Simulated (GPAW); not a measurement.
# NaF (Villiaumite): what the settings do to the optical spectrum

How far do the settings move the optical read-outs of NaF (Villiaumite)?

Calculated with GPAW 26.7.0; DFT, PBE, plane-wave PAW (GPAW data sets), scalar-relativistic, RPA, optical limit.

**1. Starting point**

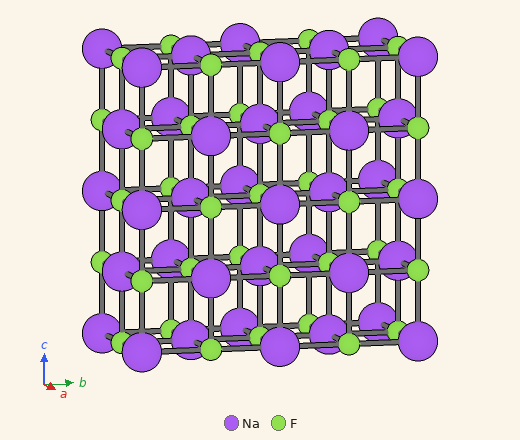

The cell as given, slightly off an axis (sodium purple, fluorine green). 1×2×2 cells are drawn. This picture shows the conventional cell, with its axes. Some periodic images of atoms are drawn too.

Coordinates:

```
Na F
1.0
     0.00000    2.32000    2.32000
     2.32000    0.00000    2.32000
     2.32000    2.32000    0.00000
Na F
1 1
Cartesian
  0.0000 0.0000 0.0000
  2.3200 2.3200 2.3200
```

**2. Ground state**

The self-consistent density comes first; it also tells whether there is a gap, which decides the occupations and the need for a Drude term.

This step: DFT, PBE, plane-wave PAW (GPAW data sets), scalar-relativistic, ground state (GPAW 26.7.0).

Contents of gs.py:

```python
from ase import Atoms
from ase.dft.bandgap import bandgap
from gpaw import GPAW, PW, FermiDirac

atoms = Atoms(['Na', 'F'],
              cell=[[0.000000000000, 2.320000000000, 2.320000000000],
                    [2.320000000000, 0.000000000000, 2.320000000000],
                    [2.320000000000, 2.320000000000, 0.000000000000]],
              scaled_positions=[[0.000000000000, 0.000000000000, 0.000000000000],
                                [0.500000000000, 0.500000000000, 0.500000000000]],
              pbc=[True, True, True])
atoms.calc = GPAW(mode=PW(500), xc='PBE', kpts={'size': (8, 8, 8), 'gamma': True},
                  occupations=FermiDirac(0.05), maxiter=150, txt='gs.txt')
print('energy (eV)', atoms.get_potential_energy())
print('Fermi level (eV)', atoms.calc.get_fermi_level())
print('valence electrons', atoms.calc.get_number_of_electrons())
print('gap (eV)', bandgap(atoms.calc, output=None)[0])
print('direct gap (eV)', bandgap(atoms.calc, direct=True, output=None)[0])
atoms.calc.write('gs.gpw')
```

On the command line:

```bash
$ OMP_NUM_THREADS=1 python gs.py
```

Numbers of over 12 decimals in the logs are rounded to 6 here.

The log of the run:

```text
__  _  _
 | _ |_)|_||  |
 |__||  | ||/\| - 26.7.0

Versions:
  Python: 3.12.14
  ASE:    3.29.0
  Numpy:  2.5.5
  Scipy:  1.18.1
  Libxc:  7.0.0

Input parameters:
  mode=PW(ecut=500.0),
  kpts=MonkhorstPack(size=(8, 8, 8), gamma=True),
  maxiter=150,
  occupations=Occupations(name='fermi-dirac', width=0.05, fixmagmom=False),
  xc=XC(name='PBE')

Diagonalizing LCAO Hamiltonian
Converting LCAO to pw mode

[...]
|          1 |       -20.670 |     2.000 |
|          2 |       -20.670 |     2.000 |
[...]
|          9 |        25.481 |     0.000 |
|         10 |        25.481 |     0.000 |

Gap: 6.299 eV
Transition (v -> c):
  (s=0, k=0, n=6, [0.00, 0.00, 0.00]) -> (s=0, k=0, n=7, [0.00, 0.00, 0.00])
No difference between direct/indirect transitions

--- standard output ---
energy (eV) -8.411097
Fermi level (eV) 0.147876
valence electrons 14.0
gap (eV) 6.299381
direct gap (eV) 6.299381
[key lines of the parts left out:]
Converged in 9 steps
Free energy:      -8.411097
dipole moment: (-4.317916, -4.317916, -4.317916)  # |e|*Ang
```

The job ended after 6.7 s (1 thread of Arm Neoverse V1, shared host; peak memory 0.13 GiB).

This step gave:

* energy: -8.411 eV
* Fermi energy: 0.1479 eV
* gap on the k-mesh: 6.299 eV
* direct gap on the mesh: 6.299 eV
* electrons: 14

There is a gap, 6.30 eV on this mesh (points off the mesh can give less), so no carriers' term is needed.

**3. Bands for the response**

The response needs many more empty bands than the density does.

This step: DFT, PBE, plane-wave PAW (GPAW data sets), scalar-relativistic, bands at fixed density (GPAW 26.7.0).

Contents of nscf.py:

```python
from ase.dft.bandgap import bandgap
from gpaw import GPAW, FermiDirac

calc = GPAW('gs.gpw').fixed_density(kpts={'size': (13, 13, 13), 'gamma': True}, nbands=28, convergence={'bands': 22},
                                    occupations=FermiDirac(0.001), txt='nscf.txt')
print('gap (eV)', bandgap(calc, output=None)[0])
print('direct gap (eV)', bandgap(calc, direct=True, output=None)[0])
print('top band over the Fermi level (eV)', min(calc.get_eigenvalues(kpt=k)[21] for k in range(len(calc.get_ibz_k_points()))) - calc.get_fermi_level())
calc.write('full.gpw', mode='all')
```

On the command line:

```bash
$ OMP_NUM_THREADS=1 python nscf.py
```

The log of the run:

```text
Diagonalizing LCAO Hamiltonian
Converting LCAO to pw mode
convergence criteria:
- Maximum integral of absolute [eigenst]ate change: 4e-08 eV^2 / valence electron
maximum number of iterations: 150

SCF iterations
|iter     |      energy | eigst |  dens |
|iter:   1||             | +3.04 |       |
|iter:   2||             | +1.24 |       |
|iter:   3||             | -1.24 |       |
|iter:   4||             | -2.93 |       |
|iter:   5||             | -4.86 |       |
|iter:   6||             | -6.34 |       |
|iter:   7||             | -7.38 |       |
|iter:   8||             | -8.24c|       |
SCF steps: 8
  __  _  _
 | _ |_)|_||  |
 |__||  | ||/\| - 26.7.0

Versions:
  Python: 3.12.14
  ASE:    3.29.0
  Numpy:  2.5.5
  Scipy:  1.18.1
  Libxc:  7.0.0

Input parameters:
  mode=PW(ecut=500.0),
  convergence={'bands': 22},
  gpts=array([18, 18, 18]),
  kpts=MonkhorstPack(size=(13, 13, 13), gamma=True),
  maxiter=150,
  nbands=28,
  occupations=Occupations(name='fermi-dirac', width=0.001, fixmagmom=False),
  parallel={},
  xc=XC(name='PBE')

--- standard output ---
gap (eV) 6.299381
direct gap (eV) 6.299381
top band over the Fermi level (eV) 37.874385
```

Run time: 29 s. Hardware: 1 thread; peak memory 0.16 GiB.

**4. Dielectric function, RPA**

Transitions between filled and empty bands, summed over the zone, give the optical response, so mesh, band count and broadening shape it.

The induced potential is part of this response.

This step: DFT, PBE, plane-wave PAW (GPAW data sets), scalar-relativistic, RPA, optical limit (GPAW 26.7.0).

Contents of df.py:

```python
from gpaw.response.df import DielectricFunction

df = DielectricFunction('full.gpw', frequencies={'type': 'nonlinear', 'domega0': 0.03, 'omega2': 8},
                        ecut=60,
                        eta=0.2,
                        nbands=22,
                        txt='df.txt')
for direction in ['x']:
    df.get_dielectric_function(xc='RPA', direction=direction, filename=f'df_{direction}.csv')
```

On the command line:

```bash
$ OMP_NUM_THREADS=1 python df.py
```

The log of the run:

```text
Using integrator: PointIntegrator
NonLinearFrequencyDescriptor(from 0.000 to 68.379 eV, 503 points)
Nonperiodic BCs:  [False False False]
Using integrator: PointIntegrator
NonLinearFrequencyDescriptor(from 0.000 to 68.379 eV, 503 points)
Nonperiodic BCs:  [False False False]

Calculating chi0 body with:
    Ground state adapter containing:
    Number of spins: 1
    Number of kpoints: 2197
    Number of irreducible kpoints: 84
    Number of completely occupied states: 7
    Number of partially occupied states: 7

    Linear response parametrization:
    q_c: [0.0, 0.0, 0.0]
[...]
Calculating chi0 optical extensions with:
    Ground state adapter containing:
    Number of spins: 1
    Number of kpoints: 2197
    Number of irreducible kpoints: 84
    Number of completely occupied states: 7
    Number of partially occupied states: 7

    Linear response parametrization:
    Number of frequency points: 503
    Planewave cutoff: 60.0
    Number of bands: 22
    Number of planewaves: 27
    Broadening (eta): 0.2
Integrating chi0 head and wings.

Symmetries of q_c:
    Direct symmetries (Uq -> q): 48
    Indirect symmetries (TUq -> q): 0
In total 48 allowed symmetries.

84 groups of equivalent kpoints. 96.176604% reduction.

Integral kind: spectral function wings
```

Wall time 6.5 s (1 thread); peak memory 0.21 GiB.

Read-outs, printed or worked out from the files:

* electronic dielectric constant ε∞, mean over x, y and z (by symmetry where fewer were run): 1.760
* main peak of Im epsilon, first axis: 13.99 eV

The Im ε, E ∥ x has structure finer than the step of the table below, so its rows give means over 1 eV, whole bins alone (the curve runs from 0 to 21.9 eV). Peaks (eV: height): 11.3: 0.983, 14.0: 1.49, 20.4: 1.01.

Values under the direct gap are tails of Lorentzian lines. Im ε, E ∥ x against photon energy; means over each step:

```csv
photon energy (eV),"Im ε, E ∥ x"
1,0.00204
2,0.00438
3,0.00752
4,0.0126
5,0.0238
6,0.0984
7,0.429
8,0.608
9,0.692
10,0.762
11,0.906
12,0.769
13,0.681
14,1.28
15,0.884
16,0.709
17,0.632
18,0.578
19,0.695
20,0.932
21,0.680
```

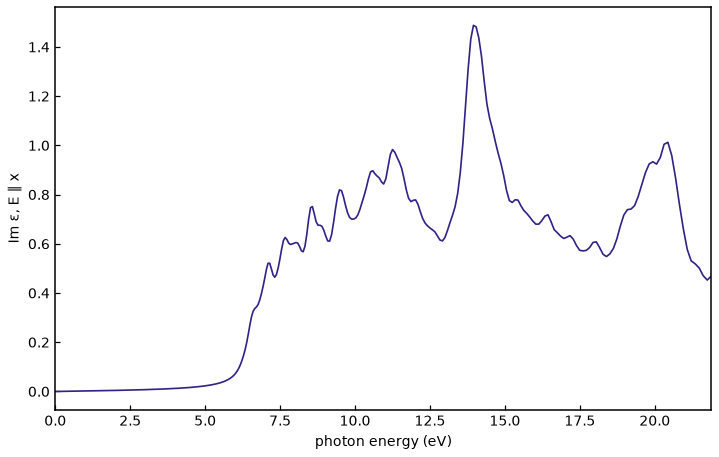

Im ε, E ∥ x against photon energy.

**5. ALDA kernel**

The adiabatic LDA kernel adds short-range exchange and correlation to the response; in crystals it binds no excitons.

This step: DFT, PBE, plane-wave PAW (GPAW data sets), scalar-relativistic, linear-response TDDFT with the ALDA kernel, optical limit (GPAW 26.7.0).

Edit df.py of step 4 so:

```diff
@@ -8,2 +8,2 @@
 for direction in ['x']:
-    df.get_dielectric_function(xc='RPA', direction=direction, filename=f'df_{direction}.csv')
+    df.get_dielectric_function(xc='ALDA', direction=direction, filename=f'df_{direction}.csv')
```

On the command line:

```bash
$ OMP_NUM_THREADS=1 python df.py
```

The log of the run:

```text
Using integrator: PointIntegrator
NonLinearFrequencyDescriptor(from 0.000 to 68.379 eV, 503 points)
Nonperiodic BCs:  [False False False]
Using integrator: PointIntegrator
NonLinearFrequencyDescriptor(from 0.000 to 68.379 eV, 503 points)
Nonperiodic BCs:  [False False False]

Calculating chi0 body with:
    Ground state adapter containing:
    Number of spins: 1
    Number of kpoints: 2197
    Number of irreducible kpoints: 84
    Number of completely occupied states: 7
    Number of partially occupied states: 7

    Linear response parametrization:
    q_c: [0.0, 0.0, 0.0]
[...]
Calculating chi0 optical extensions with:
    Ground state adapter containing:
    Number of spins: 1
    Number of kpoints: 2197
    Number of irreducible kpoints: 84
    Number of completely occupied states: 7
    Number of partially occupied states: 7

    Linear response parametrization:
    Number of frequency points: 503
    Planewave cutoff: 60.0
    Number of bands: 22
    Number of planewaves: 27
    Broadening (eta): 0.2
Integrating chi0 head and wings.

Symmetries of q_c:
    Direct symmetries (Uq -> q): 48
    Indirect symmetries (TUq -> q): 0
In total 48 allowed symmetries.

84 groups of equivalent kpoints. 96.176604% reduction.

Integral kind: spectral function wings
```

The job ended after 7 s (1 thread; peak memory 0.31 GiB).

Numbers from this step:

```
electronic dielectric constant ε∞, mean over x, y and z (by symmetry where fewer were run) : 1.798
main peak of Im epsilon, first axis                                                        : 13.92 eV
```

The Im ε has structure finer than the step of the table below, so its rows give means over 1 eV, whole bins alone (the curve runs from 0 to 21.9 eV). Peaks (eV: height): base run 11.3: 0.983, 14.0: 1.49, 20.4: 1.01; ALDA kernel 11.3: 1.03, 14.0: 1.60, 20.3: 1.06.

The runs together. The Im ε by photon energy; means over each step:

```csv
photon energy (eV),base run,ALDA kernel
1,0.00204,0.00219
2,0.00438,0.00471
3,0.00752,0.00809
4,0.0126,0.0136
5,0.0238,0.0257
6,0.0984,0.107
7,0.429,0.467
8,0.608,0.662
9,0.692,0.751
10,0.762,0.823
11,0.906,0.959
12,0.769,0.793
13,0.681,0.752
14,1.28,1.36
15,0.884,0.874
16,0.709,0.758
17,0.632,0.693
18,0.578,0.634
19,0.695,0.780
20,0.932,1.00
21,0.680,0.670
```

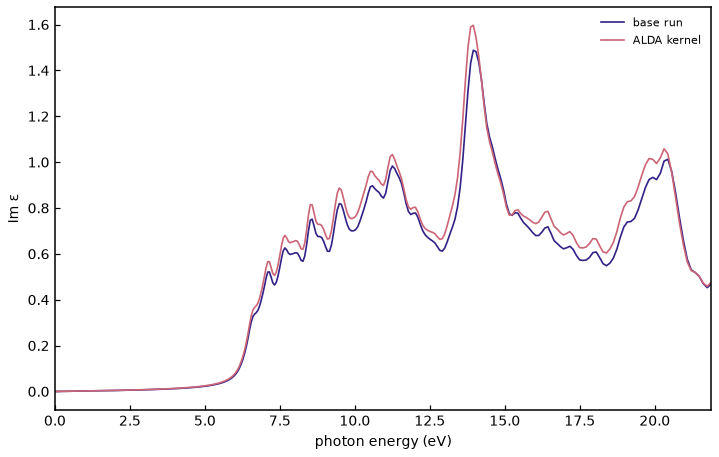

Im ε against photon energy.

ε∞ goes from 1.76 to 1.80 and the main peak goes from 14.0 to 13.9 eV, at about the same cost with the bands' step included (this step alone took 7 s, against 6.5 s).

**6. Summary of results**

| Property | Result |
| --- | --- |
| electronic dielectric constant ε∞, mean over x, y and z (by symmetry where fewer were run) (RPA) | 1.76 |
| main peak of Im epsilon, first axis | 14.0 eV |

In words: ε∞ moves in “ALDA kernel” (+2 %). On the mesh the gap is 6.30 eV and the least direct gap 6.30 eV. In the base spectrum excitons and phonon-assisted transitions are missing; PBE gaps are as a rule too small, which pulls the onset down and ε∞ up. The sum runs over mesh points, so small or evenly spaced maxima can still be ripples of the mesh. In this version of GPAW the matrix elements of the optical limit are incomplete, which can lower ε − 1 by up to a tenth where first-row anions or d states rule, and shift it by more in d metals.

[Machine, clock and banner lines and Python warnings are left out of the logs.]

[Logs are printed without paths, hosts, clocks, repeated set-up lines and the standing remarks that a program may print on its own settings, such as how far it seeks lower states.]

[Hosts, paths, dates, database ids (printed as entryN), source tags and the programs' standing remarks are cut or masked in the printed files.]
